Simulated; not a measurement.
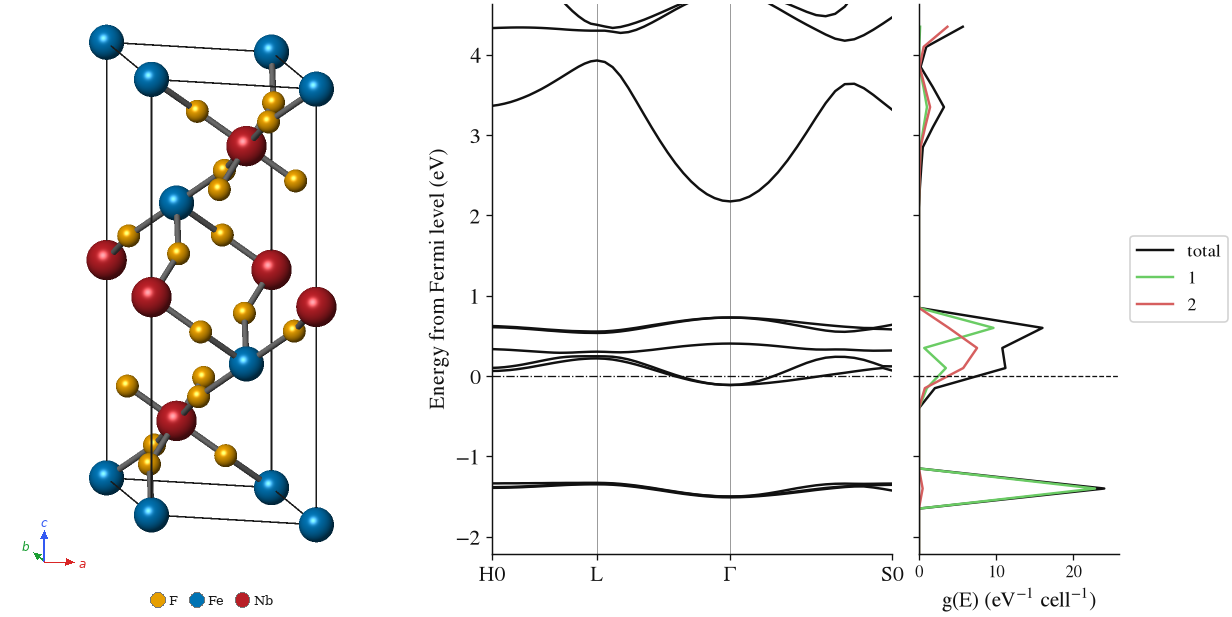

Band structure and density of states, beside the structure. Energies are counted from the Fermi level. The partial curves are projected on Löwdin-orthogonalised atomic shells.

Calculation on NbFeF6, space group R-3 (No. 148), 8 atoms in the cell, a database entry, rescaled; a = 5.46 Å, b = 5.46 Å, c = 5.72 Å, α = 118.51°, β = 118.51°, γ = 60.00°.

Method: DFT with r2SCAN, PAW plane waves, no spin polarisation, 7×7×6 k mesh, 500 eV cutoff.

**Assign each number in the legend. The candidates: Fe, Nb.**

1 is Fe; 2 is Nb.

**Metal, semiconductor or insulator?**

A metal: 2 bands cross the Fermi level along this path.

The run has no spin polarisation, so a magnetic state may lie lower. The atoms aren't at rest in this cell (largest force 1.2 eV/Å), so the relaxed material can differ.

The run behind this (8 atoms in its input) took 2 min on one thread (processor not recorded). The program was a development build.
